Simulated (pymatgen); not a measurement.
# CaBr₂ seen with X-rays and with neutrons

CaBr₂, tetragonal, space group P4₂/mnm (No. 136), with a = 6.808 Å and c = 4.380 Å (computed by DFT). Both patterns were computed from this one structure by kinematic theory, for Cu Kα radiation (1.5418 Å) and neutrons of 1.622 Å (nuclear scattering alone). The axis d doesn’t depend on the wavelength, so lines of the same planes stand at the same place.

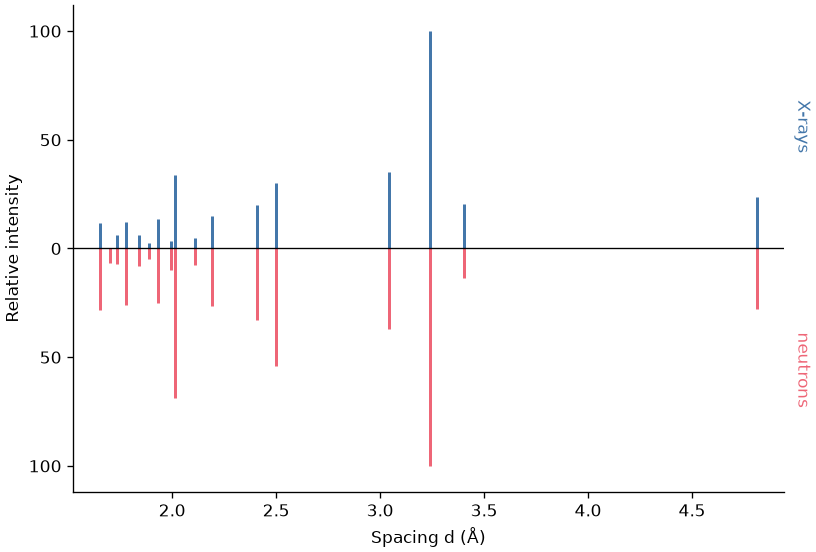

(111), at d = 3.240 Å, is the strongest line with both in the range shown. (301) goes from 34 % with X-rays to 69 % with neutrons. X-rays scatter from electrons, so Br with 35 of them outweighs Ca with 20, and the atoms' scattering falls off towards small d. Neutrons scatter from nuclei, without such a fall-off, and with scattering lengths that have nothing to do with the number of electrons: 6.8 fm for Br and 4.7 fm for Ca. The X-ray pattern was computed with B factors of 1.2 to 1.6 Å², the neutron pattern with a B factor of 0.4 Å². Both patterns are scaled to their strongest line in the range shown; lines under about 2 % are missing. Whether CaBr₂ takes this structure at room conditions isn't tested here.

Wall times of the underlying runs (pymatgen, CaBr2), all on 1 thread of Arm Neoverse V2, shared host:

| run | wall time |
| --- | --- |
| X-ray powder pattern | 1.3 s |
| neutron powder pattern | 1.4 s |
